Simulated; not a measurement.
# Electron bands of Ga

Gallium (Ga), orthorhombic, space group Cmce (No. 64); a = 4.523 Å, b = 7.661 Å and c = 4.524 Å. These bands were taken from a PBE calculation by the program (a plane-wave cutoff of 420 eV and 10 × 10 × 8 k-points). Dots are the computed points. Zero is the Fermi level.

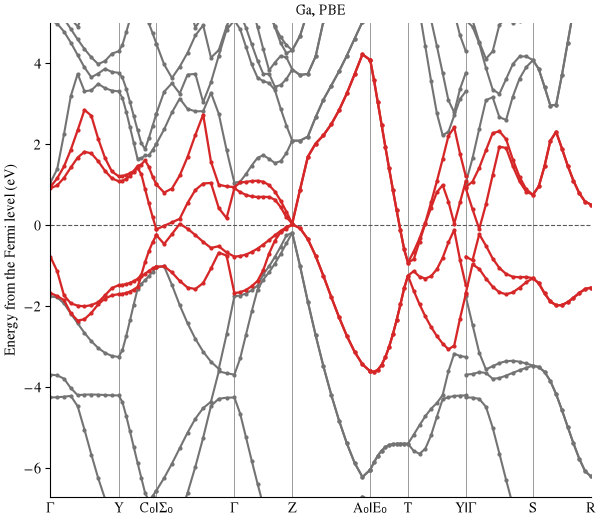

Four bands cross the Fermi level on these lines, so there is no gap. The lowest of them runs from −3.62 eV between E₀ and T (about 10 % of the way from E₀) to 0.02 eV at Z. Another, higher up, runs from −3.62 eV between E₀ and T (about 10 % of the way from E₀) to 0.03 eV between Σ₀ and Γ (about 30 % of the way from Σ₀).

Run time: 40 s on 2 threads of Arm Neoverse V2, shared host (SCF, bands and DOS, PBE, Ga, 4 atoms, k-mesh 10×10×8, cutoff 420 eV, dense mesh 16×16×14).
